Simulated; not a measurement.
Cell and atoms:

```cif
data_structure
_symmetry_space_group_name_H-M 'P 1'
_symmetry_Int_Tables_number 1
_cell_length_a 3.1835
_cell_length_b 3.1835
_cell_length_c 16.9506
_cell_angle_alpha 90.000
_cell_angle_beta 90.000
_cell_angle_gamma 120.000
_cell_volume 148.77
loop_
_atom_site_label
_atom_site_type_symbol
_atom_site_fract_x
_atom_site_fract_y
_atom_site_fract_z
_atom_site_occupancy
W1 W 0.33333 0.66667 0.50000 1
S1 S 0.66667 0.33333 0.40800 1
S2 S 0.66667 0.33333 0.59200 1
```

Q: Before looking at a picture, describe the arrangement of atoms.

A: Formula: WS2. In the cell are 1 W, 2 S, which makes 1 formula unit. The polyhedra are WS6 trigonal prisms; they share edges. The coordination shell of W holds six S in a trigonal prismatic arrangement at 2.41 Å. Each S has three W in a trigonal pyramidal arrangement at 2.41 Å. Not all metal-metal contacts are counted. The bonds build WS2 layers parallel to (001).

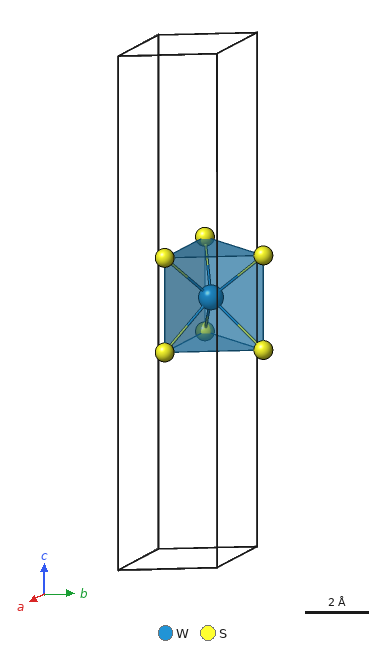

The image is a polyhedral drawing of a crystal, viewed slightly off an axis. The simulation cell is outlined; an atom on or near a face, edge or corner is repeated at each equivalent position. Some atoms of the next cells are drawn as well. Colours: tungsten blue, sulfur yellow.

The model was built from a structure listed in the Materials Project. Earlier steps of the study may have refined or changed the cell and positions. A calculation with the program used it as input.

Cost: the PBE+D3(BJ) single point behind this (3 atoms in its input) needed 1.1 s on 2 threads of Arm Neoverse V1, with a peak memory of 0.33 GiB. Command: `dft run input.yaml --threads 2 --pin off --max-ram 5120MiB --backend cpu --events-out ev --progress --plain --runs-dir out`. The host was shared, so the time is rough. The program was a development build.
